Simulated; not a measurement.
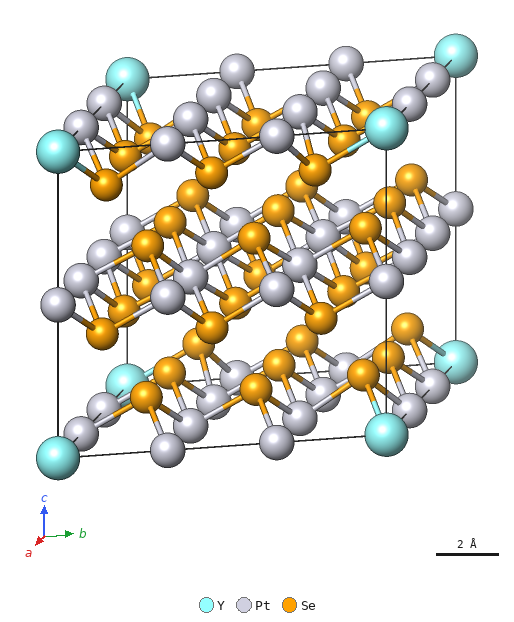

**Figure 1.** The input geometry (ball-and-stick view of the cell of the calculation, seen slightly off an axis). An atom can appear more than once, as a periodic image. Near neighbours in the periodic cell (some may lie outside the picture): Y has 6 Se at 2.78 Å; Pt has 6 Se at 2.50 to 2.54 Å; Se has 2 Pt at 2.54 Å and 1 Y at 2.78 Å; Se has 3 Pt at 2.50 to 2.53 Å.

# Single-point calculation of YPt17Se36 (charge −1) (part 1 of 3)

System: YPt17Se36 (defect cell, 54 atoms in the cell, total charge −1).
Method: DFT PBE, scalar-relativistic, plane waves, PAW, spin-polarised.

The structure derives from an entry of the Crystallography Open Database.

Input
```yaml
crystal:
  lattice:
    - [11.172, 0.0, 0.0]
    - [-5.586, 9.675236, 0.0]
    - [0.0, 0.0, 10.124]
  atoms:
    - { symbol: "Y", position: [0.0002411316, 0.0003573374, 9.54228e-05], spin: 0.2 }
    - { symbol: Pt, position: [3.6863e-06, 0.0001098906, 0.5001940568] }
    - { symbol: Pt, position: [2.94449e-05, 0.3339808204, 9.03653e-05] }
    - { symbol: Pt, position: [1.35786e-05, 0.3344431694, 0.500164315] }
    - { symbol: Pt, position: [3.37353e-05, 0.6660676713, 0.0001021046] }
    - { symbol: Pt, position: [2.4719e-05, 0.6658419485, 0.5001228593] }
    - { symbol: Pt, position: [0.3339940474, 3.95445e-05, 0.0001046699] }
    - { symbol: Pt, position: [0.3343149324, 0.0001337451, 0.5001589863] }
    - { symbol: Pt, position: [0.3339937123, 0.3339893771, 0.0001099399] }
    - { symbol: Pt, position: [0.3343204302, 0.3344325309, 0.5001423975] }
    - { symbol: Pt, position: [0.3333734505, 0.6667077789, -0.0010416473] }
    - { symbol: Pt, position: [0.333351062, 0.6668198941, 0.5133444808] }
    - { symbol: Pt, position: [0.6661199489, 5.33154e-05, 9.52559e-05] }
    - { symbol: Pt, position: [0.665695096, 0.0001245607, 0.5001644806] }
    - { symbol: Pt, position: [0.6666931691, 0.333365725, 0.0012647784] }
    - { symbol: Pt, position: [0.6666805436, 0.333471953, 0.4869173245] }
    - { symbol: Pt, position: [0.6660805799, 0.6660724562, 0.0001247356] }
    - { symbol: Pt, position: [0.6657062375, 0.6658288083, 0.5001277533] }
    - { symbol: Se, position: [0.1215115957, 0.2429858059, 0.1468567531], spin: 0.2 }
    - { symbol: Se, position: [0.1112615131, 0.2226327585, 0.6296774473] }
    - { symbol: Se, position: [0.1114967342, 0.555727525, 0.1292380851] }
    - { symbol: Se, position: [0.1071042309, 0.5537048712, 0.6343594975] }
    - { symbol: Se, position: [0.1214038976, 0.8786225179, 0.1466924836], spin: 0.2 }
    - { symbol: Se, position: [0.1112547328, 0.8888449204, 0.6296727245] }
    - { symbol: Se, position: [0.443967911, 0.2219951782, 0.1293516863] }
    - { symbol: Se, position: [0.4507418494, 0.2254902648, 0.622504776] }
    - { symbol: Se, position: [0.4442916846, 0.5557490294, 0.1292776394] }
    - { symbol: Se, position: [0.4464460179, 0.5537006733, 0.6343314883] }
    - { symbol: Se, position: [0.4443462921, 0.8885943069, 0.1292393722] }
    - { symbol: Se, position: [0.4464450336, 0.8930434188, 0.6343803428] }
    - { symbol: Se, position: [0.7780724124, 0.2220075575, 0.1293436656] }
    - { symbol: Se, position: [0.7746373404, 0.2254835032, 0.6224745258] }
    - { symbol: Se, position: [0.7780776205, 0.5560893151, 0.1293325176] }
    - { symbol: Se, position: [0.7746786962, 0.5494382497, 0.6225084949] }
    - { symbol: Se, position: [0.7573035567, 0.8786437462, 0.146702963], spin: 0.2 }
    - { symbol: Se, position: [0.7774827136, 0.8888499055, 0.6296796959] }
    - { symbol: Se, position: [0.2224998197, 0.1113685431, 0.3706828013] }
    - { symbol: Se, position: [0.242958197, 0.1214976352, 0.8533738757], spin: 0.2 }
    - { symbol: Se, position: [0.2253865804, 0.4508713126, 0.3778487759] }
    - { symbol: Se, position: [0.2220151029, 0.4439769553, 0.8708404332] }
    - { symbol: Se, position: [0.225395471, 0.7748137284, 0.3777537794] }
    - { symbol: Se, position: [0.2220047633, 0.7780657765, 0.8708606226] }
    - { symbol: Se, position: [0.5535485323, 0.1072411366, 0.3659662671] }
    - { symbol: Se, position: [0.5557925587, 0.1115248912, 0.8709253359] }
    - { symbol: Se, position: [0.5535351691, 0.4466018154, 0.3659233003] }
    - { symbol: Se, position: [0.5557772712, 0.444296145, 0.8709432524] }
    - { symbol: Se, position: [0.5493101345, 0.7748030403, 0.3777954381] }
    - { symbol: Se, position: [0.5561250974, 0.7780734698, 0.8708683117] }
    - { symbol: Se, position: [0.8887450811, 0.1113670583, 0.3706916799] }
    - { symbol: Se, position: [0.8786146376, 0.12148244, 0.8533835922], spin: 0.2 }
    - { symbol: Se, position: [0.8929318436, 0.4465971381, 0.3659438004] }
    - { symbol: Se, position: [0.8885406655, 0.4442755501, 0.8709104671] }
    - { symbol: Se, position: [0.8887516384, 0.7776314621, 0.370666022] }
    - { symbol: Se, position: [0.8786765968, 0.7573251636, 0.8535477506], spin: 0.2 }
magnetization:
  spin_polarized: true
total_charge: -1
basis:
  ecutwfc: 420
  fft_grid_basis: typed
kpoints:
  mp_grid: { grid: [3, 3, 1] }
hamiltonian:
  xc: pbe
  pseudopotentials: { kind: paw }
scf:
  occupations: { method: gaussian, width: 0.05 }
output:
  forces: true
  stress: false
  eigenvalues: true
  bader: true
  write_density: true
  volumetric_format: npy
  populations: true
```

Launch command:
```bash
dft run input.yaml --threads 8 --pin off --max-ram 16384MiB --backend cpu --events-out ev --progress --plain --runs-dir out
```

Log
```
Engine: dft, aarch64-unknown-linux-gnu
Pseudopotentials: kind: paw
Pseudopotential: Y, paw, valence charge 11, recommended cutoff 420 eV (normal), Y.paw
Pseudopotential: Pt, paw, valence charge 18, recommended cutoff 420 eV (normal), Pt.paw
Pseudopotential: Se, paw, valence charge 16, recommended cutoff 420 eV (normal), Se.paw
Functional definition: PBE
  parameter kappa = 0.804
  parameter beta = 0.06672455060314922
  exchange = pbe_x(kappa = kappa, mu = beta*pi^2/3)
  correlation = pbe_c(beta = beta)
Crystal: 54 atoms, lattice volume = 1094.321 Å³
Basis set: ecut = 420 eV, 21339 PW (Γ), exchange–correlation on 150×150×144 points (8 copies of the dense FFT grid, shifted against one another)
Bands: 538, of which v1, the nominal top of the filled ones, is band 447 counted from 1 (446 counted from 0)
Symmetry: 1 space group operations
Space group: P1 (ITA 1), of the structure as read, at distance tolerance 1.0e-4 Å
Magnetic group: BNS 1.1 (UNI 1), of the structure as read, at distance tolerance 1.0e-4 Å
k-points: 5 of 9 (time reversal used)
Non-local potential: Y, projectors of the file, l = 0: 3, l = 1: 2, l = 2: 2, l = 3: 1
Non-local potential: Pt, projectors of the file, l = 0: 3, l = 1: 2, l = 2: 2, l = 3: 1
Non-local potential: Se, projectors of the file, l = 0: 2, l = 1: 2, l = 2: 3, l = 3: 1
PAW form: soft (Blöchl's): semilocal exchange-correlation on the pseudo side does not see the compensation charge
PAW one-centre angular grid: Y, 590 points (default); XC on 64 Gauss nodes
PAW one-centre angular grid: Pt, 590 points (default); XC on 64 Gauss nodes
PAW one-centre angular grid: Se, 590 points (default); XC on 64 Gauss nodes
Initial density: superposition of atomic densities (chi_scale 0.1, normalization cell, long waves kept (reshape's long-wave potential 0.25 eV rms))
Starting moments: Σ|m| = 1.4 μB on 7 of 54 sites
Initial wavefunctions: pseudopotential atomic-orbital guess
Functional: x = pbe(κ = 0.804, μ = 0.2195149727645171), c = pbe(β = 0.06672455060314922)
SCF iter   1: F=—  HF=-413655.505065 eV  |F-HF|=—  |Δ(HF+E_count)|=         —  Δρ=4.45e-2 (↑4.44e-2 ↓4.45e-2)  dr2=1.77e2  dr2_m=3.42e-2  M=0.233 μB ∫|m|=0.467 μB  β_m=0.30  ethr=3.10e-3  ⟨swp⟩=5.0  Hψ=17144  notcnv=0  defer=174
Mixer restart at iter 1: flushing history
preconditioner: auto → Resta (q_TF=auto, 2.638 Å⁻¹)  ε∞=6.2  [insulator: Δε(μ)=0.084 eV  Ē_g=9.678 eV  σ=0.050 eV  W_gap=0.56  n_scr=332 (ndim 8)  ℏωp=22.2 eV  f_vac=0.011  D(μ)=10.09/eV (n_scr^D=40)  ε∞_Penn≈6.2]
spin=Collinear: Resta preconditioning applied to the charge; magnetization (m = ρ↑ − ρ↓) channel mixes plain (no charge-response kernel on spin).
SCF iter   2: F=—  HF=-413638.151795 eV  |F-HF|=—  |Δ(HF+E_count)|=    1.74e1  Δρ=2.06e-2 (↑2.00e-2 ↓2.06e-2)  dr2=2.81e1  dr2_m=2.07e-2  M=0.016 μB ∫|m|=0.144 μB  β_m=0.38  ethr=3.10e-3  ⟨swp⟩=2.0  Hψ=8254  notcnv=0  defer=820
preconditioner: auto → Kerker (q_TF=auto, 2.638 Å⁻¹)  [metal: Δε(μ)=0.006 eV  Ē_g=9.856 eV  σ=0.050 eV  W_gap=0.07  n_scr=332 (ndim 8)  ℏωp=22.2 eV  f_vac=0.012  D(μ)=5.05/eV (n_scr^D=20)]
spin=Collinear: Kerker preconditioning applied to the charge; magnetization (m = ρ↑ − ρ↓) channel mixes plain (no charge-response kernel on spin).
SCF iter   3: F=—  HF=-413635.701426 eV  |F-HF|=—  |Δ(HF+E_count)|=    2.45e0  Δρ=8.94e-3 (↑8.61e-3 ↓8.94e-3)  dr2=4.68e0  dr2_m=4.88e-3  M=0.018 μB ∫|m|=0.073 μB  β_m=0.65  ethr=3.10e-3  ⟨swp⟩=2.5  Hψ=6309  notcnv=0  defer=804
SCF iter   4: F=—  HF=-413635.667253 eV  |F-HF|=—  |Δ(HF+E_count)|=   3.42e-2  Δρ=2.09e-3 (↑2.09e-3 ↓2.01e-3)  dr2=5.21e-1  dr2_m=3.37e-4  M=0.001 μB ∫|m|=0.039 μB  β_m=0.68  ethr=5.23e-4  ⟨swp⟩=2.0  Hψ=6709  notcnv=0  defer=804
SCF iter   5: F=—  HF=-413635.631083 eV  |F-HF|=—  |Δ(HF+E_count)|=   3.62e-2  Δρ=1.14e-3 (↑1.14e-3 ↓1.07e-3)  dr2=1.58e-1  dr2_m=6.75e-5  M=-0.001 μB ∫|m|=0.012 μB  β_m=0.84  ethr=5.83e-5  ⟨swp⟩=2.0  Hψ=7541  notcnv=0  defer=810
preconditioner: auto → Resta (q_TF=auto, 2.638 Å⁻¹)  ε∞=5.7  [insulator: Δε(μ)=0.203 eV  Ē_g=10.299 eV  σ=0.050 eV  W_gap=0.85  n_scr=332 (ndim 8)  ℏωp=22.3 eV  f_vac=0.020  D(μ)=11.36/eV (n_scr^D=46)  ε∞_Penn≈5.7]
spin=Collinear: Resta preconditioning applied to the charge; magnetization (m = ρ↑ − ρ↓) channel mixes plain (no charge-response kernel on spin).
SCF iter   6: F=—  HF=-413635.625694 eV  |F-HF|=—  |Δ(HF+E_count)|=   5.39e-3  Δρ=6.25e-4 (↑6.25e-4 ↓5.96e-4)  dr2=2.72e-2  dr2_m=5.59e-5  M=-0.000 μB ∫|m|=0.004 μB  β_m=0.77  ethr=1.77e-5  ⟨swp⟩=2.0  Hψ=8029  notcnv=0  defer=815
SCF iter   7: F=—  HF=-413635.632257 eV  |F-HF|=—  |Δ(HF+E_count)|=   6.56e-3  Δρ=3.17e-4 (↑3.17e-4 ↓3.02e-4)  dr2=7.09e-3  dr2_m=8.66e-6  M=-0.000 μB ∫|m|=0.002 μB  β_m=0.88  ethr=3.04e-6  ⟨swp⟩=2.0  Hψ=9658  notcnv=0  defer=813
SCF iter   8: F=—  HF=-413635.635795 eV  |F-HF|=—  |Δ(HF+E_count)|=   3.54e-3  Δρ=2.18e-4 (↑2.17e-4 ↓2.18e-4)  dr2=3.97e-3  dr2_m=1.28e-7  M=-0.000 μB ∫|m|=0.001 μB  β_m=0.80  ethr=7.93e-7  ⟨swp⟩=2.0  Hψ=9763  notcnv=0  defer=813
SCF iter   9: F=—  HF=-413635.635334 eV  |F-HF|=—  |Δ(HF+E_count)|=   4.61e-4  Δρ=7.41e-5 (↑7.32e-5 ↓7.41e-5)  dr2=3.97e-4  dr2_m=1.04e-7  M=0.000 μB ∫|m|=0.001 μB  β_m=0.77  ethr=4.44e-7  ⟨swp⟩=2.0  Hψ=9723  notcnv=0  defer=813
SCF iter  10: F=—  HF=-413635.635393 eV  |F-HF|=—  |Δ(HF+E_count)|=   5.89e-5  Δρ=2.61e-5 (↑2.60e-5 ↓2.61e-5)  dr2=4.15e-5  dr2_m=9.69e-9  M=0.000 μB ∫|m|=0.000 μB  β_m=0.73  ethr=4.44e-8  ⟨swp⟩=2.0  Hψ=9642  notcnv=0  defer=813
SCF iter  11: F=—  HF=-413635.635440 eV  |F-HF|=—  |Δ(HF+E_count)|=   4.67e-5  Δρ=1.30e-5 (↑1.29e-5 ↓1.30e-5)  dr2=1.56e-5  dr2_m=1.89e-10  M=0.000 μB ∫|m|=0.000 μB  β_m=0.86  ethr=4.65e-9  ⟨swp⟩=2.0  Hψ=8872  notcnv=0  defer=813
SCF iter  12: F=—  HF=-413635.635452 eV  |F-HF|=—  |Δ(HF+E_count)|=   1.22e-5  Δρ=8.01e-6 (↑7.99e-6 ↓8.01e-6)  dr2=5.44e-6  dr2_m=1.27e-10  M=0.000 μB ∫|m|=0.000 μB  β_m=0.87  ethr=1.74e-9  ⟨swp⟩=2.0  Hψ=7372  notcnv=0  defer=813
SCF iter  13: F=—  HF=-413635.635453 eV  |F-HF|=—  |Δ(HF+E_count)|=   1.08e-6  Δρ=4.46e-6 (↑4.41e-6 ↓4.46e-6)  dr2=1.77e-6  dr2_m=8.43e-11  M=0.000 μB ∫|m|=0.000 μB  β_m=0.75  ethr=6.08e-10  ⟨swp⟩=2.0  Hψ=7342  notcnv=0  defer=813
SCF iter  14: F=—  HF=-413635.635453 eV  |F-HF|=—  |Δ(HF+E_count)|=   1.68e-7  Δρ=1.11e-6 (↑1.11e-6 ↓1.11e-6)  dr2=7.24e-8  dr2_m=1.28e-11  M=0.000 μB ∫|m|=0.000 μB  β_m=0.88  ethr=1.98e-10  ⟨swp⟩=2.0  Hψ=7964  notcnv=0  defer=813
SCF iter  15: F=-413635.635453 eV  HF=-413635.635453 eV  |F-HF|=1.19e-8  |Δ(HF+E_count)|=   5.89e-8  Δρ=6.31e-7 (↑6.31e-7 ↓6.31e-7)  dr2=3.54e-8  dr2_m=4.96e-13  M=0.000 μB ∫|m|=0.000 μB  ethr=8.10e-12  ⟨swp⟩=8.9  Hψ=25353  notcnv=0
SCF 1 converged in 15 iterations: F = -413635.635453 eV  dr2 = 3.54e-8
  greatest PAW one-centre occupation: 1.000 electrons in one spin orbital (limit 2), on the Pt atom at site 11 (counted from 0), in its partial waves of l = 0
```

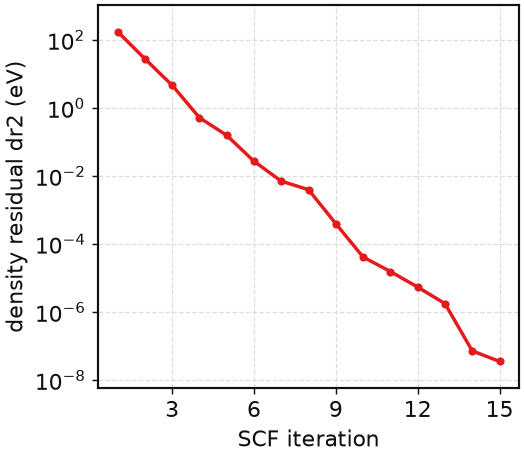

**Figure 2.** Convergence of the self-consistent field: density residual dr2 against the SCF iteration. The residual falls at every step.

```
WARN: the starting moments were not kept: the SCF closed with an absolute magnetisation of 2.7e-6 μB, where they sum to 1.4 μB in size (7 sites). That is at most 0.1 of that sum. Measured as dr2_m measures the in/out step, that magnetisation stands 5.1e-14 eV from none, at or under the dr2_threshold of 1.0e-7 eV: it is no larger than a step whose dr2_m would equal this threshold. The system may hold no moment; this SCF shows only that its start led to no more than that. To try another start: raise the starting moments (crystal.atoms[].spin, magnetization.per_species, magnetization.initial_magnetization, or on a non-collinear deck that types none of these the spinor_matrix: blocks that start its atoms; where the total moment is fixed, keep their sum and leave initial_magnetization as it is; typed ones take the place of any that the run laid by itself, positive ones on a crystal's lanthanoids without a Hubbard term where scf.initial_density.shell_occupations: [] is typed) or, if the notice of its spin-set hold's release reads "site moments contracting" or "site moments show no strong build", lengthen the hold (scf.mixing.spin_hold: { on: { confirm: 4 } }). Each may lead to a state that holds a moment. A second SCF, from the converged charge density, with the starting moments and any scf.initial_density.shell_occupations laid on it anew, would have followed, and was not run: the deck does not ask for one (magnetization.retry_lost_moments is false, the default). To let it run, set magnetization.retry_lost_moments: true and run the deck again, where that key's refused combinations let it; where memory then withholds it, that run's warning says so.
SCF converged after 15 iterations
Magnetization: 0.0000 μB (447.0000 up, 447.0000 down)
Absolute magnetization: 0.0000 μB (∫|ρ↑−ρ↓|, with the PAW one-centre terms)
Spin contamination: 0.0000 ħ² per cell (⟨S²⟩ above its minimum at these occupations)
Per-site moments (μB) at R_I (Å): [(-5.03273254835309e-8, 1.1460030382202608), (4.6658380822433015e-8, 1.0397134632848946), (3.479665331198275e-8, 1.0363967961600826), (3.868071528612249e-8, 1.0345383288969294), (4.518691824804918e-8, 1.0365632505470537), (3.752746887842414e-8, 1.0345892246759834), (3.699446399453061e-8, 1.0365410029304547), (4.200782755659119e-8, 1.0345401509609045), (3.989766408498669e-8, 1.036484198776749), (4.309068667431252e-8, 1.0344934540768107), (4.861581335090929e-8, 1.0374671596627023), (5.403599516126259e-8, 1.031012326824987), (4.205461854737119e-8, 1.0364805497607257), (4.1333978046219555e-8, 1.0344694984539269), (4.8046987213175177e-8, 1.0373920166168429), (4.8312226153530064e-8, 1.031142165228295), (4.1170855822878667e-8, 1.0365515668346281), (4.2978954494837874e-8, 1.0345620882563755), (1.725556549436161e-8, 1.0486389897199997), (-2.139937256877894e-8, 1.0397679583279278), (1.2710753532687266e-8, 1.0363967961600826), (1.739199657944118e-8, 1.0347660042630011), (1.6416028748343625e-8, 1.0484477146023201), (-1.6527560806613848e-8, 1.0397343355860116), (-4.530872558113905e-9, 1.0373313384710179), (-2.065967182226506e-8, 1.0311896699620702), (5.625408140268499e-9, 1.036484198776749), (1.0234756992130279e-8, 1.034595153385321), (4.807313562354202e-10, 1.0364805497607257), (7.790660502945156e-9, 1.0347273736171154), (-8.60820813133628e-9, 1.0373290436169174), (-1.7435857838647386e-8, 1.031142165228295), (-4.467093754024311e-9, 1.0372968027095475), (-1.806311092169152e-8, 1.0312902789263547), (2.7039102813696312e-8, 1.0484620017506645), (-2.0104026962529762e-8, 1.0397663703066717), (-1.6121477928714795e-8, 1.0397373441806985), (2.7783924725656578e-8, 1.0486299328341584), (-1.8301023032024294e-8, 1.031012326824987), (-8.569075580735084e-9, 1.0374159965477365), (-1.0781038804976831e-8, 1.0312329184994848), (-7.883338220859275e-9, 1.0373719471332459), (7.3577163056995194e-9, 1.0345798111328135), (2.007750998644456e-9, 1.0366228794670704), (1.19133461204592e-8, 1.0348221236463202), (8.723163229632082e-9, 1.036563499344736), (-1.6101608508990226e-8, 1.0311695788732653), (-3.973471742959752e-9, 1.0373550997181566), (-1.850095038306591e-8, 1.0397850001059135), (2.10037702816664e-8, 1.0485716570785095), (1.4528416019879643e-8, 1.0346969504284913), (1.1260251045097723e-8, 1.03659218612819), (-2.2402595886700422e-8, 1.0397134632848946), (1.6924059912656675e-8, 1.0485335212023603)]
Free energy (F): -413635.635453 eV
Harris-Foulkes:  -413635.635453 eV  (|F-HF|=1.19e-8)
Internal energy: -413635.621380 eV  (E = F + TS)
E sigma→0 (E₀):  -413635.628416 eV
Entropy (-TS):   -0.014073 eV (-0.261 meV/atom)
Fermi energy:    13.215745 eV
--- Per-component energies (eV) ---
  E_band       = -16933.109284
  E_kinetic    = 15446.717368
  E_local      = -119000.741806  (includes V_loc(G=0)·N_el)
  E_nonlocal   = -17976.459865
  E_hartree    = 55318.542699
  E_xc         = -8403.269600
  E_vxc        = -8920.313577  (∫ρ·V_xc dr)
  E_paw        = -232371.626896  (= ΣΔE_a)
  E_vpaw       = 2880.614139  (= ΣTr[D̂ρ^β])
  E_aug_tail   = -0.018077  (compensation charges beyond the density's cutoff)
  E_ewald      = -106648.765201
  E_smearing   = -0.014073  (= −TS)
  E_closure    = 0.000000  (closes the sum)
  E_deformation_potential = -18.190591  (in the stress; not in F)
  Σ components = -413635.635453   (vs F -413635.635453, Δ=0.00e0)
```

The run behind this (54 atoms in its input) needed 8.8 min of wall time on 8 threads of Arm Neoverse V1, with a peak memory of 9.2 GiB. The host was shared, so the time is rough. The program was a development build.
